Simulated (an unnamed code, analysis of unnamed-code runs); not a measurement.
# Al-H pair in alpha-quartz: local vibrational mode, r2SCAN

Aim: the local vibrational mode of the Al-H pair in alpha-quartz, to be set beside the measurement. Set-up: r2SCAN, 72-site cell, r2SCAN lattice, 500 eV, k: the single point 1/4 1/4 1/4. The model is a cell of 72 host atoms with Al put on another atom's site and H put in between. The frequencies come from force constants among the defect atom and its neighbours, with the masses of the isotopes named. A meta-GGA costs about twice a GGA and mends lattice constants and part of the gap.

Measured beforehand: O-H stretch, 1H: 3378 cm⁻¹ at 300 K, by diffuse reflectance FTIR (“Structural evolution of water and hydroxyl groups during thermal, mechanical and chemical treatment of high purity natural quartz”, 2020, pmc:9055915). O-H stretch, 1H: 3313 cm⁻¹ at 300 K, by diffuse reflectance FTIR (“Structural evolution of water and hydroxyl groups during thermal, mechanical and chemical treatment of high purity natural quartz”, 2020, pmc:9055915). The calculation is set beside it at the end.

Calculated with the unnamed code; plane-wave PAW DFT, r2SCAN; relaxation of all atoms of a defect supercell.

## 1. The structure

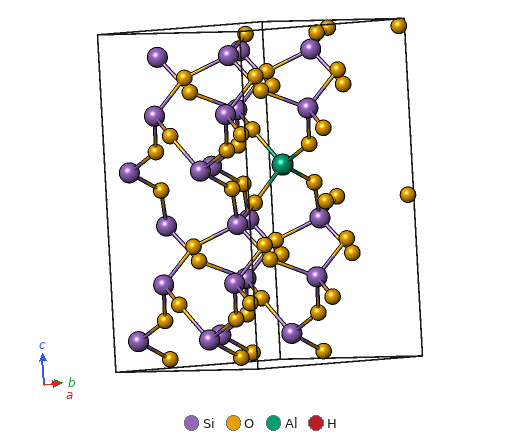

The cell as given, slightly off an axis (silicon purple, oxygen orange, aluminium teal, hydrogen red). Bonds to atoms that aren't drawn are left out. H lies hidden behind other atoms in this view.

The cell holds 73 atoms: 23 Si, 48 O, 1 Al and 1 H. Cell: a = 9.844 Å, b = 9.844 Å, c = 10.830 Å, α = 90.0°, β = 90.0°, γ = 120.0°. It derives from SiO2 (space group P3_221). Nearest the centre at fractional (0.218, 0.159, 0.413): O4 at 0.31 Å, H73 at 1.30 Å, Al12 at 1.31 Å, Si1 at 1.87 Å, O9 at 2.38 Å, O16 at 2.39 Å, O15 at 2.40 Å, O27 at 2.74 Å.

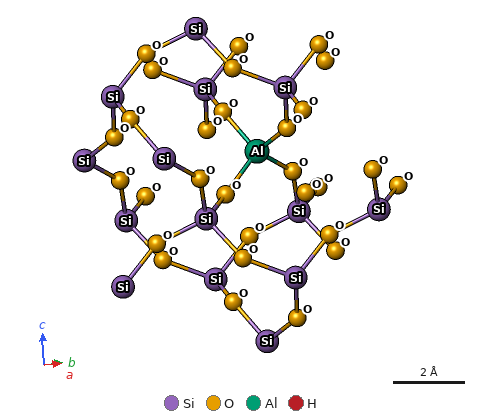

The atoms within 5 Å of the centre. Bonds to atoms that aren't drawn are left out. H lies hidden behind other atoms in this view.

The host's primitive cell comes from a first run (plane-wave PAW DFT, r2SCAN; relaxation of the host's cell and atoms): vectors of 4.922, 4.922 and 5.415 Å. That is 12.62 Å³ an atom, 0.4 % over the diffraction cell's volume. The supercell is built on it.

## 2. Relaxation, charge 0

Every later number rests on the structure around the defect, so the atoms are relaxed at the host's lattice first.

relax/input.yaml

```yaml
relax:
  f_tol: 0.01
  max_steps: 80
  random_displacement: { amplitude: 0.02, seed: 697 }
crystal:
  lattice:
    - [9.84405413, 0.0, 0.0]
    - [-4.92202706, 8.52520095, 0.0]
    - [0.0, 0.0, 10.83028527]
  atoms:
    - { symbol: Si, position: [0.234489876, 0.0, 0.333333333] }
    - { symbol: Si, position: [0.0, 0.234489876, 0.166666667] }
    - { symbol: Si, position: [0.265510124, 0.265510124, 0.0] }
    - { symbol: O, position: [0.206642373, 0.134490579, 0.392307384] }
    - { symbol: O, position: [0.365509421, 0.072151794, 0.225640717] }
    - { symbol: O, position: [0.427848206, 0.293357627, 0.058974051] }
    - { symbol: O, position: [0.134490579, 0.206642373, 0.107692616] }
    - { symbol: O, position: [0.072151794, 0.365509421, 0.274359283] }
    - { symbol: O, position: [0.293357627, 0.427848206, 0.441025949] }
    - { symbol: Si, position: [0.234489876, 0.0, 0.833333333] }
    - { symbol: Si, position: [0.0, 0.234489876, 0.666666667] }
    - { symbol: Al, position: [0.265510124, 0.265510124, 0.5] }
    - { symbol: O, position: [0.206642373, 0.134490579, 0.892307384] }
    - { symbol: O, position: [0.365509421, 0.072151794, 0.725640717] }
    - { symbol: O, position: [0.427848206, 0.293357627, 0.558974051] }
    - { symbol: O, position: [0.134490579, 0.206642373, 0.607692616] }
    - { symbol: O, position: [0.072151794, 0.365509421, 0.774359283] }
    - { symbol: O, position: [0.293357627, 0.427848206, 0.941025949] }
    - { symbol: Si, position: [0.234489876, 0.5, 0.333333333] }
    - { symbol: Si, position: [0.0, 0.734489876, 0.166666667] }
    - { symbol: Si, position: [0.265510124, 0.765510124, 0.0] }
    - { symbol: O, position: [0.206642373, 0.634490579, 0.392307384] }
    - { symbol: O, position: [0.365509421, 0.572151794, 0.225640717] }
    - { symbol: O, position: [0.427848206, 0.793357627, 0.058974051] }
    - { symbol: O, position: [0.134490579, 0.706642373, 0.107692616] }
    - { symbol: O, position: [0.072151794, 0.865509421, 0.274359283] }
    - { symbol: O, position: [0.293357627, 0.927848206, 0.441025949] }
    - { symbol: Si, position: [0.234489876, 0.5, 0.833333333] }
    - { symbol: Si, position: [0.0, 0.734489876, 0.666666667] }
    - { symbol: Si, position: [0.265510124, 0.765510124, 0.5] }
    - { symbol: O, position: [0.206642373, 0.634490579, 0.892307384] }
    - { symbol: O, position: [0.365509421, 0.572151794, 0.725640717] }
    - { symbol: O, position: [0.427848206, 0.793357627, 0.558974051] }
    - { symbol: O, position: [0.134490579, 0.706642373, 0.607692616] }
    - { symbol: O, position: [0.072151794, 0.865509421, 0.774359283] }
    - { symbol: O, position: [0.293357627, 0.927848206, 0.941025949] }
    - { symbol: Si, position: [0.734489876, 0.0, 0.333333333] }
    - { symbol: Si, position: [0.5, 0.234489876, 0.166666667] }
    - { symbol: Si, position: [0.765510124, 0.265510124, 0.0] }
    - { symbol: O, position: [0.706642373, 0.134490579, 0.392307384] }
    - { symbol: O, position: [0.865509421, 0.072151794, 0.225640717] }
    - { symbol: O, position: [0.927848206, 0.293357627, 0.058974051] }
    - { symbol: O, position: [0.634490579, 0.206642373, 0.107692616] }
    - { symbol: O, position: [0.572151794, 0.365509421, 0.274359283] }
    - { symbol: O, position: [0.793357627, 0.427848206, 0.441025949] }
    - { symbol: Si, position: [0.734489876, 0.0, 0.833333333] }
    - { symbol: Si, position: [0.5, 0.234489876, 0.666666667] }
    - { symbol: Si, position: [0.765510124, 0.265510124, 0.5] }
    - { symbol: O, position: [0.706642373, 0.134490579, 0.892307384] }
    - { symbol: O, position: [0.865509421, 0.072151794, 0.725640717] }
    - { symbol: O, position: [0.927848206, 0.293357627, 0.558974051] }
    - { symbol: O, position: [0.634490579, 0.206642373, 0.607692616] }
    - { symbol: O, position: [0.572151794, 0.365509421, 0.774359283] }
    - { symbol: O, position: [0.793357627, 0.427848206, 0.941025949] }
    - { symbol: Si, position: [0.734489876, 0.5, 0.333333333] }
    - { symbol: Si, position: [0.5, 0.734489876, 0.166666667] }
    - { symbol: Si, position: [0.765510124, 0.765510124, 0.0] }
    - { symbol: O, position: [0.706642373, 0.634490579, 0.392307384] }
    - { symbol: O, position: [0.865509421, 0.572151794, 0.225640717] }
    - { symbol: O, position: [0.927848206, 0.793357627, 0.058974051] }
    - { symbol: O, position: [0.634490579, 0.706642373, 0.107692616] }
    - { symbol: O, position: [0.572151794, 0.865509421, 0.274359283] }
    - { symbol: O, position: [0.793357627, 0.927848206, 0.441025949] }
    - { symbol: Si, position: [0.734489876, 0.5, 0.833333333] }
    - { symbol: Si, position: [0.5, 0.734489876, 0.666666667] }
    - { symbol: Si, position: [0.765510124, 0.765510124, 0.5] }
    - { symbol: O, position: [0.706642373, 0.634490579, 0.892307384] }
    - { symbol: O, position: [0.865509421, 0.572151794, 0.725640717] }
    - { symbol: O, position: [0.927848206, 0.793357627, 0.558974051] }
    - { symbol: O, position: [0.634490579, 0.706642373, 0.607692616] }
    - { symbol: O, position: [0.572151794, 0.865509421, 0.774359283] }
    - { symbol: O, position: [0.793357627, 0.927848206, 0.941025949] }
    - { symbol: H, position: [0.170942, 0.053162, 0.326978] }
basis:
  ecutwfc: 500
  xc_grid: 2
hamiltonian:
  xc: r2scan
kpoints:
  mp_grid: { grid: [1, 1, 1], shift: [0.25, 0.25, 0.25] }
scf:
  occupations: { method: fermi_dirac, width: 0.01 }
  max_iter: 120
output:
  forces: true
checkpoint:
  write: "../relax.run"
  compress: false
  write_wavefunctions: true
  write_every: 100000
```

On the command line:

```sh
$ dft run input.yaml --threads 2 --pin off --max-ram 3768MiB --backend cpu --events-out ev --progress --plain --runs-dir out
```

Numbers of over 12 decimals in the logs are rounded to 6 here.

Log:

```text
[... repeated set-up lines and file paths are left out, and long positions are rounded to six places ...]
Engine: dft, x86_64-unknown-linux-gnu
Pseudopotentials: kind: paw
Pseudopotential: Si, paw, valence charge 4, recommended cutoff 500 eV (meta_gga), Si.paw
Pseudopotential: O, paw, valence charge 6, recommended cutoff 500 eV (meta_gga), O.paw
Pseudopotential: Al, paw, valence charge 3, recommended cutoff 500 eV (meta_gga), Al.paw
Pseudopotential: H, paw, valence charge 1, recommended cutoff 500 eV (meta_gga), H.paw
Functional definition: r2SCAN
  parameter k0 = 0.174
  parameter k1 = 0.065
  parameter a1 = 4.9479
  exchange = r2scan_x(k0 = k0, k1 = k1, a1 = a1)
  correlation = r2scan_c
Crystal: 73 atoms, lattice volume = 908.905 Å³
Basis set: ecut = 500 eV, 23025 PW (Γ), exchange–correlation on 144×144×160 points (8 copies of the dense FFT grid, shifted against one another)
Bands: 265, of which v1, the nominal top of the filled ones, is band 192 counted from 1 (191 counted from 0)
Symmetry: 1 space group operations
k-points: 1
Non-local potential: Si, projectors of the file, l = 0: 2, l = 1: 2, l = 2: 2
Non-local potential: O, projectors of the file, l = 0: 2, l = 1: 2, l = 2: 1
Non-local potential: Al, projectors of the file, l = 0: 2, l = 1: 2, l = 2: 1
Non-local potential: H, projectors of the file, l = 0: 2, l = 1: 1
PAW form: soft (Blöchl's): semilocal exchange-correlation on the pseudo side does not see the compensation charge
PAW frozen core: Si, regenerated for the run's functional (the file was generated under x = pbe(κ = 0.804, μ = 0.219515), c = pbe(β = 0.066725))
PAW frozen core: O, regenerated for the run's functional (the file was generated under x = pbe(κ = 0.804, μ = 0.219515), c = pbe(β = 0.066725))
PAW frozen core: Al, regenerated for the run's functional (the file was generated under x = pbe(κ = 0.804, μ = 0.219515), c = pbe(β = 0.066725))
PAW one-centre angular grid: Si, 302 points (default); XC on 160 Gauss nodes
PAW one-centre angular grid: O, 302 points (default); XC on 160 Gauss nodes
PAW one-centre angular grid: Al, 302 points (default); XC on 160 Gauss nodes
PAW one-centre angular grid: H, 302 points (default); XC on 160 Gauss nodes
Initial density: superposition of atomic densities (neutral atoms: chi_scale 0, normalization atom), corrected by the library's trained network
Initial wavefunctions: pseudopotential atomic-orbital guess
Functional: x = r2scan, c = r2scan; τ floored in thin density (d = 2e-4 eV/Å³)
SCF iter   1: F=—  HF=-42626.053642 eV  |F-HF|=—  |Δ(HF+E_count)|=         —  Δρ=1.05e-2  dr2=1.17e0  dr2_τ=6.44e0  ethr=1.77e-3  ⟨swp⟩=6.0  Hψ=1187  notcnv=0  defer=38
preconditioner: auto → Resta (q_TF=auto, 2.363 Å⁻¹)  ε∞=2.8  [insulator: Δε(μ)=5.109 eV  Ē_g=18.134 eV  σ=0.010 eV  W_gap=1.00  n_scr=212 (ndim 8)  ℏωp=24.1 eV  f_vac=0.113  D(μ)=0.00/eV (n_scr^D=0)  ε∞_Penn≈2.8]
SCF iter   2: F=—  HF=-42627.803698 eV  |F-HF|=—  |Δ(HF+E_count)|=    1.75e0  Δρ=5.82e-3  dr2=2.63e-1  dr2_τ=1.79e-2  ethr=3.05e-4  ⟨swp⟩=4.0  Hψ=508  notcnv=0  defer=68
SCF iter   3: F=—  HF=-42627.734805 eV  |F-HF|=—  |Δ(HF+E_count)|=   6.89e-2  Δρ=1.52e-3  dr2=2.31e-2  dr2_τ=3.15e-3  ethr=6.85e-5  ⟨swp⟩=3.0  Hψ=399  notcnv=0  defer=68
SCF iter   4: F=—  HF=-42627.730002 eV  |F-HF|=—  |Δ(HF+E_count)|=   4.80e-3  Δρ=5.68e-4  dr2=2.18e-3  dr2_τ=3.62e-4  ethr=6.00e-6  ⟨swp⟩=3.0  Hψ=507  notcnv=0  defer=68
SCF iter   5: F=—  HF=-42627.730672 eV  |F-HF|=—  |Δ(HF+E_count)|=   6.70e-4  Δρ=1.91e-4  dr2=3.12e-4  dr2_τ=3.72e-5  ethr=5.67e-7  ⟨swp⟩=3.0  Hψ=395  notcnv=0  defer=68
SCF iter   6: F=—  HF=-42627.730718 eV  |F-HF|=—  |Δ(HF+E_count)|=   4.60e-5  Δρ=6.91e-5  dr2=3.56e-5  dr2_τ=5.53e-6  ethr=8.12e-8  ⟨swp⟩=2.0  Hψ=389  notcnv=0  defer=68
SCF iter   7: F=—  HF=-42627.730723 eV  |F-HF|=—  |Δ(HF+E_count)|=   4.91e-6  Δρ=1.95e-5  dr2=2.94e-6  dr2_τ=3.56e-7  ethr=9.27e-9  ⟨swp⟩=2.0  Hψ=389  notcnv=0  defer=68
SCF iter   8: F=-42627.730724 eV  HF=-42627.730725 eV  |F-HF|=1.07e-7  |Δ(HF+E_count)|=   1.46e-6  Δρ=7.73e-6  dr2=4.06e-7  dr2_τ=5.98e-8  ethr=6.51e-10  ⟨swp⟩=4.0  Hψ=791  notcnv=0
SCF 1 converged in 8 iterations: F = -42627.730724 eV  dr2 = 4.06e-7
  greatest PAW one-centre occupation: 0.884 electrons in one spin orbital (limit 2), on the O atom at site 3 (counted from 0), in its partial waves of l = 0
relax step   1: F+E_penalty+E_count = -42627.73072450 eV  Δ(F+E_penalty+E_count) = +0.000e0 eV  max|allowed force component| = 2.981e1 eV/Å  Δτ_max = 0.0000 Å  (8 SCF iters, dr2 threshold 2.50e-6 eV, accepted)
[...]
relax step   2: F+E_penalty+E_count = -42633.36920340 eV  Δ(F+E_penalty+E_count) = -5.638e0 eV  max|allowed force component| = 1.456e1 eV/Å  Δτ_max = 0.1455 Å  (6 SCF iters, dr2 threshold 1.00e-4 eV, accepted)
relax step   3: F+E_penalty+E_count = -42636.83508790 eV  Δ(F+E_penalty+E_count) = -3.466e0 eV  max|allowed force component| = 7.165e0 eV/Å  Δτ_max = 0.1981 Å  (6 SCF iters, dr2 threshold 1.00e-4 eV, accepted)
relax step   4: F+E_penalty+E_count = -42638.28716354 eV  Δ(F+E_penalty+E_count) = -1.452e0 eV  max|allowed force component| = 3.060e0 eV/Å  Δτ_max = 0.1948 Å  (5 SCF iters, dr2 threshold 1.00e-4 eV, accepted)
[...]
relax step   8: F+E_penalty+E_count = -42639.51923266 eV  Δ(F+E_penalty+E_count) = -9.665e-2 eV  max|allowed force component| = 3.226e-1 eV/Å  Δτ_max = 0.2000 Å  (6 SCF iters, dr2 threshold 1.00e-4 eV, accepted)
relax step   9: F+E_penalty+E_count = -42639.54555201 eV  Δ(F+E_penalty+E_count) = -2.632e-2 eV  max|allowed force component| = 6.179e-1 eV/Å  Δτ_max = 0.2000 Å  (6 SCF iters, dr2 threshold 2.15e-5 eV, accepted)
relax step  10: F+E_penalty+E_count = -42639.56643247 eV  Δ(F+E_penalty+E_count) = -2.088e-2 eV  max|allowed force component| = 1.103e-1 eV/Å  Δτ_max = 0.2000 Å  (6 SCF iters, dr2 threshold 7.90e-5 eV, accepted)
relax step  11: F+E_penalty+E_count = -42639.57823890 eV  Δ(F+E_penalty+E_count) = -1.181e-2 eV  max|allowed force component| = 3.336e-1 eV/Å  Δτ_max = 0.1836 Å  (8 SCF iters, dr2 threshold 7.60e-7 eV, accepted)
relax step  12: F+E_penalty+E_count = -42639.58369331 eV  Δ(F+E_penalty+E_count) = -5.454e-3 eV  max|allowed force component| = 4.121e-1 eV/Å  Δτ_max = 0.1127 Å  (6 SCF iters, dr2 threshold 6.95e-6 eV, accepted)
relax step  13: F+E_penalty+E_count = -42639.59291671 eV  Δ(F+E_penalty+E_count) = -9.223e-3 eV  max|allowed force component| = 1.067e-1 eV/Å  Δτ_max = 0.0744 Å  (6 SCF iters, dr2 threshold 1.00e-4 eV, accepted)
relax step  14: F+E_penalty+E_count = -42639.59299473 eV  Δ(F+E_penalty+E_count) = -7.802e-5 eV  max|allowed force component| = 8.908e-2 eV/Å  Δτ_max = 0.0408 Å  (7 SCF iters, dr2 threshold 7.65e-7 eV, accepted)
relax step  15: F+E_penalty+E_count = -42639.59406133 eV  Δ(F+E_penalty+E_count) = -1.067e-3 eV  max|allowed force component| = 8.586e-2 eV/Å  Δτ_max = 0.0182 Å  (7 SCF iters, dr2 threshold 5.33e-7 eV, accepted)
relax step  16: F+E_penalty+E_count = -42639.59471047 eV  Δ(F+E_penalty+E_count) = -6.491e-4 eV  max|allowed force component| = 1.838e-2 eV/Å  Δτ_max = 0.0173 Å  (6 SCF iters, dr2 threshold 5.13e-6 eV, accepted)
[...]
relax step  17: F+E_penalty+E_count = -42639.59485401 eV  Δ(F+E_penalty+E_count) = -1.435e-4 eV  max|allowed force component| = 5.659e-3 eV/Å  Δτ_max = 0.0058 Å  (7 SCF iters, accepted)
NSCF: frozen V_eff on 1 k-points
the band table was solved once a step of the walk had ended and its energy, with any forces and stress, was formed, with the checks that follow a solve (1234 applications of the Hamiltonian). They found nothing against the state; [...]
iter 1 solved again at ethr=2.26e-12 eV; its pass at ethr=3.10e-3 eV (dr2=8.67e-9 eV) is discarded
SCF iter   1: F=—  HF=-42639.594854 eV  |F-HF|=—  |Δ(HF+E_count)|=         —  Δρ=1.12e-6  dr2=8.52e-9  dr2_τ=1.16e-9  ethr=2.26e-12  ⟨swp⟩=3.0  Hψ=965  notcnv=0
SCF iter   2: F=-42639.594854 eV  HF=-42639.594854 eV  |F-HF|=1.46e-10  |Δ(HF+E_count)|=   1.73e-9  Δρ=2.72e-7  dr2=8.12e-10  dr2_τ=1.95e-10  ethr=2.22e-12  ⟨swp⟩=4.0  Hψ=654  notcnv=0
SCF 18 converged in 2 iterations: F = -42639.594854 eV  dr2 = 8.12e-10
NSCF: frozen V_eff on 1 k-points
the band table was solved once a step of the walk had ended and its energy, with any forces and stress, was formed, with the checks that follow a solve (898 applications of the Hamiltonian). They found nothing against the state; [...]
SCF converged after 2 iterations
Free energy (F): -42639.594854 eV
Harris-Foulkes:  -42639.594854 eV  (|F-HF|=1.46e-10)
Internal energy: -42639.594854 eV  (E = F + TS)
E sigma→0 (E₀):  -42639.594854 eV
Fermi energy:    5.829000 eV
--- Per-component energies (eV) ---
  E_band       = -1920.976665
  E_kinetic    = 9716.868877
  E_local      = -23556.163023  (includes V_loc(G=0)·N_el)
  E_nonlocal   = 2820.727416
  E_hartree    = 8479.797897
  E_xc         = -4798.328806
  E_vxc        = -6352.035501  (∫ρ·V_xc dr)
  E_paw        = -20158.394505  (= ΣΔE_a)
  E_vpaw       = -1909.008353  (= ΣTr[D̂ρ^β])
  E_aug_tail   = 0.050320  (compensation charges beyond the density's cutoff)
  E_vtau       = 398.987881  (kinetic-family band-sum trace: ∫τ·v_τ [+ j·A + Jᵃ·Aᵃ] dr)
  E_ewald      = -15140.801800
  E_core_change = -3.351231  (= ΣΔE_core)
  E_smearing   = -0.000000  (= −TS)
  E_closure    = 0.000000  (closes the sum)
  Σ components = -42639.594854   (vs F -42639.594854, Δ=0.00e0)
--- Forces (eV/Å), atoms counted from 1 ---
  atom   1  Si    -0.00145506    -0.00384104    -0.00078696
  atom   2  Si    -0.00031395    -0.00132753    -0.00066604
  [... 1 atom left out ...]
  atom   4  O     -0.00428932     0.00340488     0.00251139
  atom   5  O      0.00084328    -0.00133464    -0.00183551
  [... 3 atoms left out ...]
  atom   9  O     -0.00362509     0.00206132    -0.00560971
  [... 2 atoms left out ...]
  atom  12  Al     0.00113082    -0.00193112     0.00540109
  [... 2 atoms left out ...]
  atom  15  O     -0.00160722     0.00037182    -0.00084104
  atom  16  O     -0.00103716     0.00103898    -0.00033243
  [... 9 atoms left out ...]
  atom  26  O      0.00203922     0.00081525     0.00090782
  atom  27  O     -0.00018461     0.00074882    -0.00066755
  [... 45 atoms left out ...]
  atom  73  H      0.00557062    -0.00042562    -0.00087478
  max |Σ_I F_I| component: 3.47e-3 eV/Å
--- Band table (eV) ---
  k-point 0: bands = ["-18.8421", "-18.1606", "-18.0192", "-17.9981", [... 257 left out ...] "14.9420", "15.0140", "15.0704", "15.1189"]
--- Relaxed structure (17 steps of the walk, 17 accepted, 0 SCFs on fresh bases) ---
  F+E_penalty+E_count = -42639.59485401 eV   max|allowed force component| = 5.659e-3 eV/Å
  atoms:
    - { symbol: Si, position: [0.227308, -0.010764, 0.330498] }
    - { symbol: Si, position: [0.000954, 0.239966, 0.162988] }
    [... 1 atom left out ...]
    - { symbol: O, position: [0.171253, 0.109538, 0.394693] }
    - { symbol: O, position: [0.359357, 0.081692, 0.229258] }
    [... 3 atoms left out ...]
    - { symbol: O, position: [0.300421, 0.439069, 0.433560] }
    [... 2 atoms left out ...]
    - { symbol: Al, position: [0.275423, 0.276647, 0.508234] }
    [... 2 atoms left out ...]
    - { symbol: O, position: [0.444389, 0.279341, 0.545626] }
    - { symbol: O, position: [0.138083, 0.205784, 0.623040] }
    [... 9 atoms left out ...]
    - { symbol: O, position: [0.068204, 0.855040, 0.270275] }
    - { symbol: O, position: [0.291210, 0.928354, 0.440728] }
    [... 45 atoms left out ...]
    - { symbol: H, position: [0.057698, 0.055839, 0.408407] }
```

It took 2.7 min on 2 threads of AMD EPYC 9R45, shared host; peak memory 2.2 GiB.

(Part 1 of 2 ends here.)

[Logs are printed without paths, hosts, clocks, repeated set-up lines and the standing remarks that a program may print on its own settings, such as how far it seeks lower states.]

[Hosts, paths, dates, database ids (printed as entryN), source tags and the programs' standing remarks are cut or masked in the printed files.]

[For some hosts the program warned that the k-mesh of the response run may be too coarse for force constants and the static dielectric constant; such warnings are not shown here.]
